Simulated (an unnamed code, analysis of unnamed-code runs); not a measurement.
## The vacancy V_Cl (site 2) in AlCl3 (C2/m) at charge +1

Wanted: the geometry of V_Cl (site 2) at charge +1 in AlCl3 (C2/m), and the states that it brings. We take a cell of 96 host atoms with 1 Cl taken out.

Method: plane-wave PAW DFT, PBEsol; relaxation and single points of a defect supercell at fixed charge in a uniform background, in the unnamed code.

**1. Set-up**

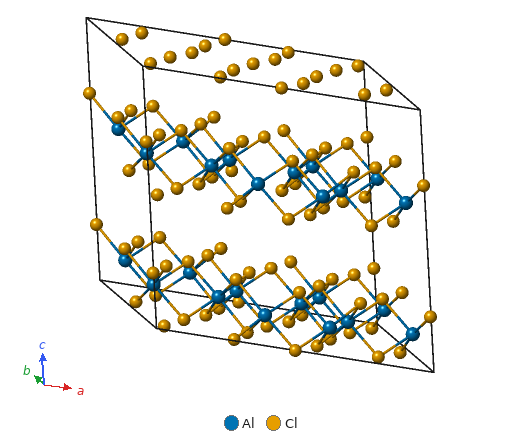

The cell as given, slightly off an axis (aluminium blue, chlorine orange). Bonds to atoms that aren't drawn are left out. Some periodic images of atoms are drawn too.

The cell holds 95 atoms: 24 Al and 71 Cl. Cell: a = 15.698 Å, b = 11.866 Å, c = 13.156 Å, α = 81.7°, β = 102.6°, γ = 79.1°. It derives from AlCl3 (space group C2/m). Nearest the centre at fractional (0.477, 0.702, 0.395): Al51 at 2.32 Å, Al57 at 2.32 Å, Cl93 at 3.14 Å, Cl14 at 3.30 Å, Cl16 at 3.30 Å, Cl39 at 3.30 Å, Cl41 at 3.30 Å, Cl75 at 3.41 Å. The cell carries charge +1.

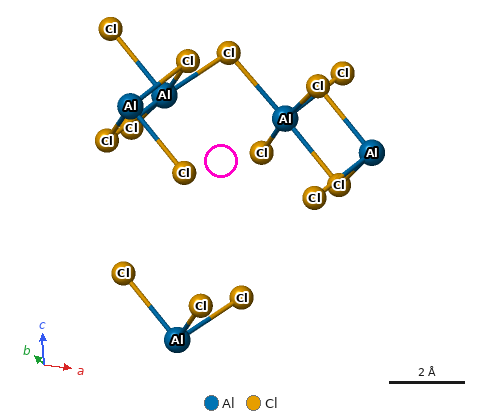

The atoms within 5 Å of the centre. A ring marks the centre wherever it is empty.

Screening for the image-charge correction: ε∞ = (3.40, 3.40, 3.03), ε0 = (6.45, 6.46, 3.66), computed on the host (DFPT, PBEsol, on the LDA cell), and a cell off the functional's own equilibrium shifts the ionic part.

The cell's shortest repeat is 11.9 Å.

**2. Relaxing the atoms, PBEsol**

Each atom starts 0.08 Å or so off its site in a random direction. Forces are taken at the zone centre alone. The cell holds 1 electron fewer than the neutral one, with a uniform background that keeps it neutral on the whole.

File qp1.relax_smeared/input.yaml:

```yaml
crystal:
  lattice:
    - [11.86732138, 10.27623685, 0.00710038]
    - [-5.93366069, 10.27623685, -0.00355019]
    - [-1.9059097, 0.0, 6.29588]
  atoms:
    - { symbol: Al, position: [0.05554425, 0.11108849, 0.0] }
    - { symbol: Al, position: [0.05554425, 0.61108849, 0.0] }
    - { symbol: Al, position: [0.38887758, 0.27775516, 0.0] }
    - { symbol: Al, position: [0.38887758, 0.77775516, 0.0] }
    - { symbol: Al, position: [0.72221091, 0.44442182, 0.0] }
    - { symbol: Al, position: [0.72221091, 0.94442182, 0.0] }
    - { symbol: Al, position: [0.27778909, 0.05557818, 0.0] }
    - { symbol: Al, position: [0.27778909, 0.55557818, 0.0] }
    - { symbol: Al, position: [0.61112242, 0.22224484, 0.0] }
    - { symbol: Al, position: [0.61112242, 0.72224484, 0.0] }
    - { symbol: Al, position: [0.94445575, 0.38891151, 0.0] }
    - { symbol: Al, position: [0.94445575, 0.88891151, 0.0] }
    - { symbol: Cl, position: [0.2639311, 0.2360689, 0.78891446] }
    - { symbol: Cl, position: [0.2639311, 0.7360689, 0.78891446] }
    - { symbol: Cl, position: [0.59726443, 0.40273557, 0.78891446] }
    - { symbol: Cl, position: [0.59726443, 0.90273557, 0.78891446] }
    - { symbol: Cl, position: [0.93059776, 0.06940224, 0.78891446] }
    - { symbol: Cl, position: [0.93059776, 0.56940224, 0.78891446] }
    - { symbol: Cl, position: [0.06940224, 0.43059776, 0.21108554] }
    - { symbol: Cl, position: [0.06940224, 0.93059776, 0.21108554] }
    - { symbol: Cl, position: [0.40273557, 0.09726443, 0.21108554] }
    - { symbol: Cl, position: [0.40273557, 0.59726443, 0.21108554] }
    - { symbol: Cl, position: [0.7360689, 0.2639311, 0.21108554] }
    - { symbol: Cl, position: [0.7360689, 0.7639311, 0.21108554] }
    - { symbol: Cl, position: [0.30897185, 0.37068266, 0.21090902] }
    - { symbol: Cl, position: [0.30897185, 0.87068266, 0.21090902] }
    - { symbol: Cl, position: [0.64230518, 0.03734933, 0.21090902] }
    - { symbol: Cl, position: [0.64230518, 0.53734933, 0.21090902] }
    - { symbol: Cl, position: [0.97563851, 0.204016, 0.21090902] }
    - { symbol: Cl, position: [0.97563851, 0.704016, 0.21090902] }
    - { symbol: Cl, position: [0.14413116, 0.03552335, 0.78909098] }
    - { symbol: Cl, position: [0.14413116, 0.53552335, 0.78909098] }
    - { symbol: Cl, position: [0.47746449, 0.20219002, 0.78909098] }
    - { symbol: Cl, position: [0.47746449, 0.70219002, 0.78909098] }
    - { symbol: Cl, position: [0.81079783, 0.36885668, 0.78909098] }
    - { symbol: Cl, position: [0.81079783, 0.86885668, 0.78909098] }
    - { symbol: Cl, position: [0.02436149, 0.295984, 0.78909098] }
    - { symbol: Cl, position: [0.02436149, 0.795984, 0.78909098] }
    - { symbol: Cl, position: [0.35769482, 0.46265067, 0.78909098] }
    - { symbol: Cl, position: [0.35769482, 0.96265067, 0.78909098] }
    - { symbol: Cl, position: [0.69102815, 0.12931734, 0.78909098] }
    - { symbol: Cl, position: [0.69102815, 0.62931734, 0.78909098] }
    - { symbol: Cl, position: [0.18920217, 0.13114332, 0.21090902] }
    - { symbol: Cl, position: [0.18920217, 0.63114332, 0.21090902] }
    - { symbol: Cl, position: [0.52253551, 0.29780998, 0.21090902] }
    - { symbol: Cl, position: [0.52253551, 0.79780998, 0.21090902] }
    - { symbol: Cl, position: [0.85586884, 0.46447665, 0.21090902] }
    - { symbol: Cl, position: [0.85586884, 0.96447665, 0.21090902] }
  supercell: [1, 1, 2]
  defects: [{ vacancy: 33 }]
total_charge: 1
basis:
  ecutwfc: 420
  xc_grid: 2
hamiltonian:
  xc: pbesol
kpoints:
  mp_grid: { grid: [1, 1, 1] }
scf:
  occupations: { method: fermi_dirac, width: 0.01 }
  max_iter: 100
output:
  forces: true
  charged_corrections: { epsilon: [3.4, 3.4, 3.03], static_epsilon: [6.45, 6.46, 3.66] }
relax:
  f_tol: 0.01
  max_steps: 80
  random_displacement: { amplitude: 0.08, seed: 7 }
checkpoint:
  write: "../qp1.relax_smeared.run"
  compress: false
  write_wavefunctions: true
  write_every: 100000
```

Command:

```bash
$ dft run input.yaml --threads 4 --pin off --max-ram 7536MiB --backend cpu --events-out ev --progress --plain --runs-dir out
```

Numbers of over 12 decimals in the logs are rounded to 6 here.

The program printed:

```text
[... repeated set-up lines and file paths are left out, and long positions are rounded to six places ...]
Engine: dft, aarch64-unknown-linux-gnu
Pseudopotentials: kind: paw
Pseudopotential: Al, paw, valence charge 3, recommended cutoff 420 eV (normal), Al.paw
Pseudopotential: Cl, paw, valence charge 7, recommended cutoff 420 eV (normal), Cl.paw
Functional definition: PBEsol
  exchange = pbesol_x
  correlation = pbesol_c
Crystal: 95 atoms, lattice volume = 2303.791 Å³
Basis set: ecut = 420 eV, 45039 PW (Γ), exchange–correlation on 216×160×180 points (8 copies of the dense FFT grid, shifted against one another)
Bands: 379, of which v1, the nominal top of the filled ones, is band 284 counted from 1 (283 counted from 0)
Symmetry: 1 space group operations
k-points: 1
Non-local potential: Al, projectors of the file, l = 0: 2, l = 1: 2, l = 2: 1
Non-local potential: Cl, projectors of the file, l = 0: 2, l = 1: 2, l = 2: 2
PAW form: soft (Blöchl's): semilocal exchange-correlation on the pseudo side does not see the compensation charge
PAW frozen core: Al, regenerated for the run's functional, and the local potential with it (the file was generated under x = pbe(κ = 0.804, μ = 0.219515), c = pbe(β = 0.066725))
PAW frozen core: Cl, regenerated for the run's functional, and the local potential with it (the file was generated under x = pbe(κ = 0.804, μ = 0.219515), c = pbe(β = 0.066725))
PAW one-centre angular grid: Al, 110 points (default); XC on 64 Gauss nodes
PAW one-centre angular grid: Cl, 110 points (default); XC on 64 Gauss nodes
Initial density: superposition of atomic densities (neutral atoms scaled as one to the charged cell's electrons: chi_scale 0, normalization atom), corrected by the library's trained network
Initial wavefunctions: pseudopotential atomic-orbital guess
Functional: x = pbesol(κ = 0.804, μ = 0.123457), c = pbesol(β = 0.046)
SCF iter   1: F=—  HF=-88052.090063 eV  |F-HF|=—  |Δ(HF+E_count)|=         —  Δρ=3.59e-3  dr2=9.25e-1  ethr=1.77e-3  ⟨swp⟩=7.0  Hψ=1744  notcnv=0  defer=68
preconditioner: auto → Resta (q_TF=auto, 2.160 Å⁻¹)  ε∞=3.2  [insulator: Δε(μ)=2.544 eV  Ē_g=12.357 eV  σ=0.010 eV  W_gap=1.00  n_scr=394 (ndim 8)  ℏωp=18.4 eV  f_vac=0.109  D(μ)=0.00/eV (n_scr^D=0)  ε∞_Penn≈3.2]
SCF iter   2: F=—  HF=-88051.890341 eV  |F-HF|=—  |Δ(HF+E_count)|=   2.00e-1  Δρ=1.80e-3  dr2=2.28e-1  ethr=1.63e-4  ⟨swp⟩=4.0  Hψ=726  notcnv=0  defer=91
SCF iter   3: F=—  HF=-88051.828840 eV  |F-HF|=—  |Δ(HF+E_count)|=   6.15e-2  Δρ=4.99e-4  dr2=2.22e-2  ethr=4.01e-5  ⟨swp⟩=4.0  Hψ=581  notcnv=0  defer=91
SCF iter   4: F=—  HF=-88051.827180 eV  |F-HF|=—  |Δ(HF+E_count)|=   1.66e-3  Δρ=1.63e-4  dr2=1.86e-3  ethr=3.91e-6  ⟨swp⟩=3.0  Hψ=580  notcnv=0  defer=91
SCF iter   5: F=—  HF=-88051.827148 eV  |F-HF|=—  |Δ(HF+E_count)|=   3.18e-5  Δρ=7.60e-5  dr2=3.41e-4  ethr=3.28e-7  ⟨swp⟩=3.0  Hψ=724  notcnv=0  defer=91
SCF iter   6: F=—  HF=-88051.827258 eV  |F-HF|=—  |Δ(HF+E_count)|=   1.10e-4  Δρ=2.14e-5  dr2=2.19e-5  ethr=6.00e-8  ⟨swp⟩=2.0  Hψ=573  notcnv=0  defer=91
SCF iter   7: F=—  HF=-88051.827279 eV  |F-HF|=—  |Δ(HF+E_count)|=   2.09e-5  Δρ=7.19e-6  dr2=2.52e-6  ethr=4.40e-10  ⟨swp⟩=3.0  Hψ=1249  notcnv=0
SCF iter   8: F=-88051.827280 eV  HF=-88051.827280 eV  |F-HF|=1.49e-7  |Δ(HF+E_count)|=   1.01e-6  Δρ=2.38e-6  dr2=2.54e-7  ethr=4.40e-10  ⟨swp⟩=4.0  Hψ=1104  notcnv=0
SCF 1 converged in 8 iterations: F = -88051.827280 eV  dr2 = 2.54e-7
  greatest PAW one-centre occupation: 0.910 electrons in one spin orbital (limit 2), on the Cl atom at site 92 (counted from 0), in its partial waves of l = 0
relax step   1: F+E_penalty+E_count = -88051.82728028 eV  Δ(F+E_penalty+E_count) = +0.000e0 eV  max|allowed force component| = 2.839e0 eV/Å  Δτ_max = 0.0000 Å  (8 SCF iters, dr2 threshold 2.50e-6 eV, accepted)
[... the SCF cycles and remarks between the steps are left out from here to the last step ...]
relax step   2: F+E_penalty+E_count = -88054.31394778 eV  Δ(F+E_penalty+E_count) = -2.487e0 eV  max|allowed force component| = 1.524e0 eV/Å  Δτ_max = 0.1999 Å  (6 SCF iters, dr2 threshold 1.00e-4 eV, accepted)
relax step   3: F+E_penalty+E_count = -88055.28336657 eV  Δ(F+E_penalty+E_count) = -9.694e-1 eV  max|allowed force component| = 3.917e-1 eV/Å  Δτ_max = 0.2000 Å  (6 SCF iters, dr2 threshold 1.00e-4 eV, accepted)
relax step   4: F+E_penalty+E_count = -88055.40978752 eV  Δ(F+E_penalty+E_count) = -1.264e-1 eV  max|allowed force component| = 1.258e-1 eV/Å  Δτ_max = 0.0958 Å  (5 SCF iters, dr2 threshold 1.01e-5 eV, accepted)
relax step   5: F+E_penalty+E_count = -88055.41468092 eV  Δ(F+E_penalty+E_count) = -4.893e-3 eV  max|allowed force component| = 2.559e-2 eV/Å  Δτ_max = 0.0573 Å  (5 SCF iters, dr2 threshold 1.05e-6 eV, accepted)
SCF iter   1: F=—  HF=-88055.415915 eV  |F-HF|=—  |Δ(HF+E_count)|=         —  Δρ=2.35e-4  dr2=9.13e-4  ethr=1.42e-6  ⟨swp⟩=5.0  Hψ=1059  notcnv=0  defer=87
SCF iter   2: F=—  HF=-88055.415768 eV  |F-HF|=—  |Δ(HF+E_count)|=   1.47e-4  Δρ=1.21e-4  dr2=2.27e-4  ethr=1.61e-7  ⟨swp⟩=1.0  Hψ=436  notcnv=0  defer=86
SCF iter   3: F=—  HF=-88055.415782 eV  |F-HF|=—  |Δ(HF+E_count)|=   1.33e-5  Δρ=1.93e-5  dr2=1.08e-5  ethr=4.00e-8  ⟨swp⟩=2.0  Hψ=487  notcnv=0  defer=86
SCF iter   4: F=—  HF=-88055.415412 eV  |F-HF|=—  |Δ(HF+E_count)|=   3.70e-4  Δρ=5.16e-6  dr2=9.93e-7  ethr=1.90e-9  ⟨swp⟩=2.0  Hψ=573  notcnv=0  defer=86
SCF iter   5: F=—  HF=-88055.415412 eV  |F-HF|=—  |Δ(HF+E_count)|=   3.91e-7  Δρ=1.67e-6  dr2=1.22e-7  ethr=1.75e-10  ⟨swp⟩=2.0  Hψ=576  notcnv=0  defer=86
SCF iter   6: F=-88055.415412 eV  HF=-88055.415412 eV  |F-HF|=9.52e-9  |Δ(HF+E_count)|=   5.31e-8  Δρ=4.86e-7  dr2=1.03e-8  ethr=1.76e-11  ⟨swp⟩=4.0  Hψ=952  notcnv=0
SCF 6 converged in 6 iterations: F = -88055.415412 eV  dr2 = 1.03e-8
relax step   6: F+E_penalty+E_count = -88055.41541229 eV  Δ(F+E_penalty+E_count) = -7.314e-4 eV  max|allowed force component| = 6.473e-3 eV/Å  Δτ_max = 0.0153 Å  (6 SCF iters, accepted)
NSCF: frozen V_eff on 1 k-points
the band table was solved once a step of the walk had ended and its energy, with any forces and stress, was formed, with the checks that follow a solve (1747 applications of the Hamiltonian). They found nothing against the state; [...]
SCF converged after 6 iterations
Free energy (F): -88055.415412 eV
Harris-Foulkes:  -88055.415412 eV  (|F-HF|=9.52e-9)
Internal energy: -88055.415412 eV  (E = F + TS)
E sigma→0 (E₀):  -88055.415412 eV
Fermi energy:    3.607378 eV
--- Per-component energies (eV) ---
  E_band       = -2088.038816
  E_kinetic    = 12035.521456
  E_local      = -21710.522105  (includes V_loc(G=0)·N_el)
  E_nonlocal   = 2270.385109
  E_hartree    = 7263.163559
  E_xc         = -8475.131662
  E_vxc        = -9326.752887  (∫ρ·V_xc dr)
  E_paw        = -56469.950644  (= ΣΔE_a)
  E_vpaw       = 116.995339  (= ΣTr[D̂ρ^β])
  E_aug_tail   = 0.006626  (compensation charges beyond the density's cutoff)
  E_ewald      = -22974.915768
  E_core_change = 6.028016  (= ΣΔE_core)
  E_smearing   = -0.000000  (= −TS)
  E_closure    = -0.000000  (closes the sum)
  E_deformation_potential = 9.376174  (in the stress; not in F)
  Σ components = -88055.415412   (vs F -88055.415412, Δ=0.00e0)
--- Forces (eV/Å), atoms counted from 1 ---
  atom   1  Al     0.00466154     0.00182038    -0.00041158
  atom   2  Al     0.00504787     0.00470551    -0.00111643
  [... 11 atoms left out ...]
  atom  14  Cl     0.00108952    -0.00008599     0.00059313
  [... 1 atom left out ...]
  atom  16  Cl     0.00107902    -0.00010812     0.00454854
  [... 21 atoms left out ...]
  atom  38  Cl     0.00105869     0.00103865     0.00040329
  atom  39  Cl     0.00010783    -0.00272980     0.00473343
  [... 1 atom left out ...]
  atom  41  Cl    -0.00086319     0.00049863    -0.00037552
  [... 9 atoms left out ...]
  atom  51  Al    -0.00363302    -0.00103777    -0.00508089
  [... 5 atoms left out ...]
  atom  57  Al    -0.00206437     0.00382027    -0.00138496
  [... 11 atoms left out ...]
  atom  69  Cl    -0.00039697     0.00218483    -0.00072427
  [... 5 atoms left out ...]
  atom  75  Cl    -0.00104041     0.00110036    -0.00156531
  [... 17 atoms left out ...]
  atom  93  Cl     0.00411077    -0.00021159    -0.00117547
  [... 2 atoms left out ...]
  max |Σ_I F_I| component: 3.64e-5 eV/Å
--- Charged-cell corrections in eV (Makov–Payne, q = +1.000 e, ε = [6.450, 6.460, 3.660]) ---
  F (periodic)     = -88055.415412  (uncorrected; the corrections below are reported, never added to it)
  E_corr1          = +0.280468  (monopole, q²α_M/2ε̄L, of the cell on which ε is isotropic)
  F Makov-Payne    = -88055.134944  (F + E_corr1; no measured alignment; for a localised charge, not one spread in a band: unchecked)
  no potential alignment in this run, which stands beside a crystal: run the host's input off dft write-host-input, and read the two finished runs by dft place-levels (neither reads a slab, a wire or a sheet, whose cell leaves a vacuum)
--- Band table (eV) ---
  k-point 0: bands = ["-13.7685", "-13.5851", "-13.4136", "-13.3258", [... 371 left out ...] "10.1758", "10.1893", "10.2192", "10.2365"]
--- Relaxed structure (6 steps of the walk, 6 accepted, 0 SCFs on fresh bases) ---
  F+E_penalty+E_count = -88055.41541229 eV   max|allowed force component| = 6.473e-3 eV/Å
  atoms:
    - { symbol: Al, position: [0.055722, 0.110490, -0.000124] }
    - { symbol: Al, position: [0.055741, 0.610424, -0.000289] }
    [... 11 atoms left out ...]
    - { symbol: Cl, position: [0.270122, 0.731693, 0.390683] }
    [... 1 atom left out ...]
    - { symbol: Cl, position: [0.603222, 0.893485, 0.401538] }
    [... 21 atoms left out ...]
    - { symbol: Cl, position: [0.359061, 0.460149, 0.394721] }
    - { symbol: Cl, position: [0.354823, 0.955188, 0.400990] }
    [... 1 atom left out ...]
    - { symbol: Cl, position: [0.682209, 0.629134, 0.390260] }
    [... 9 atoms left out ...]
    - { symbol: Al, position: [0.369558, 0.783542, 0.514248] }
    [... 5 atoms left out ...]
    - { symbol: Al, position: [0.636237, 0.716951, 0.514446] }
    [... 11 atoms left out ...]
    - { symbol: Cl, position: [0.401044, 0.596346, 0.604325] }
    [... 5 atoms left out ...]
    - { symbol: Cl, position: [0.643223, 0.535670, 0.603997] }
    [... 17 atoms left out ...]
    - { symbol: Cl, position: [0.517751, 0.784995, 0.583945] }
    [... 2 atoms left out ...]
```

Elapsed: 2.1 min, on 4 threads of Arm Neoverse V1, shared host; peak memory 2.6 GiB.

The steps of the relaxation:

| step | energy less that of the first step (eV) | largest force component (eV/Å) |
| --- | --- | --- |
| 1 | 0.0000 | 2.8393 |
| 2 | -2.4867 | 1.5243 |
| 3 | -3.4561 | 0.3917 |
| 4 | -3.5825 | 0.1258 |
| 5 | -3.5874 | 0.0256 |
| 6 | -3.5881 | 0.0065 |

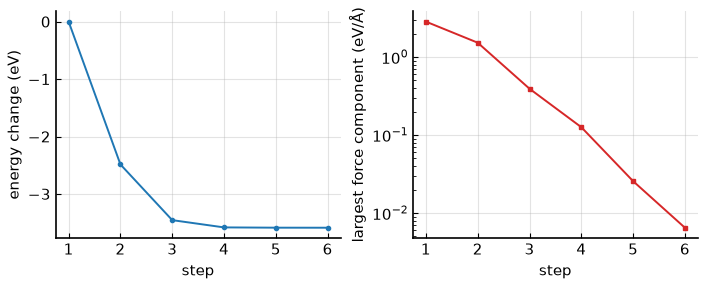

Energy and largest force along the relaxation.

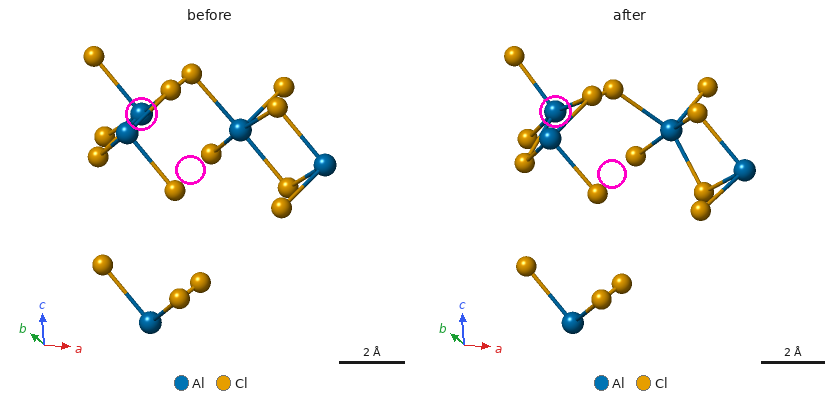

Before and after: the atoms that start within 5 Å of the centre. Al51, which moves most, is ringed if it is among them. A ring with no atom in it marks the empty centre.

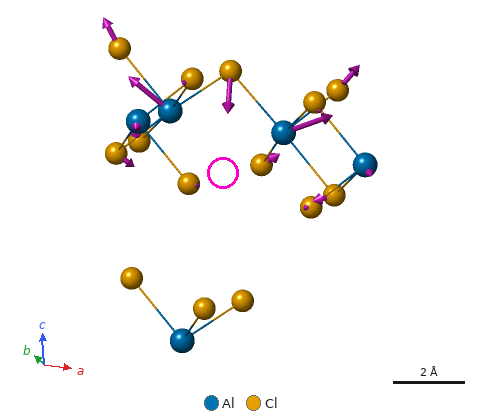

Displacements in the relaxation from the typed sites near the centre, exaggerated, the mean shift taken out; the longest in the cell stands for 0.39 Å. A ring marks the centre wherever it is empty.

The atoms that moved most (Å, from the sites as typed, ahead of the random displacement, the mean shift of all atoms taken out):

| atom | dx | dy | dz | length |
| --- | --- | --- | --- | --- |
| Al51 | -0.324 | -0.135 | 0.180 | 0.394 |
| Al57 | 0.268 | 0.208 | 0.183 | 0.385 |
| Cl93 | 0.095 | -0.177 | -0.270 | 0.337 |
| Cl73 | -0.153 | -0.007 | 0.170 | 0.229 |
| Cl71 | 0.074 | 0.116 | 0.180 | 0.227 |
| Cl41 | -0.093 | -0.088 | -0.054 | 0.139 |
| Cl39 | -0.021 | -0.102 | 0.082 | 0.132 |
| Cl16 | 0.092 | -0.030 | 0.090 | 0.132 |

The largest force component ends at 0.0065 eV/Å, within the tolerance of 0.01 eV/Å. The energy fell by 3.59 eV, counted from the randomly displaced start.

The atoms nearest to the centre after the run:

| atom | distance (Å) |
| --- | --- |
| Al57 | 2.694 |
| Al51 | 2.696 |
| Cl93 | 2.798 |
| Cl41 | 3.182 |
| Cl14 | 3.196 |
| Cl39 | 3.269 |
| Cl16 | 3.276 |
| Cl75 | 3.408 |
| Cl69 | 3.413 |

(Continued in part 2 of 2.)

[Logs are printed without paths, hosts, clocks, repeated set-up lines and the standing remarks that a program may print on its own settings, such as how far it seeks lower states.]

[Hosts, paths, dates, database ids (printed as entryN), source tags and the programs' standing remarks are cut or masked in the printed files.]

[A defect's name tells the site on which it was built; relaxed atoms can leave that site.]

[For some hosts the program warned that the k-mesh of the response run may be too coarse for force constants and the static dielectric constant; such warnings are not shown here.]
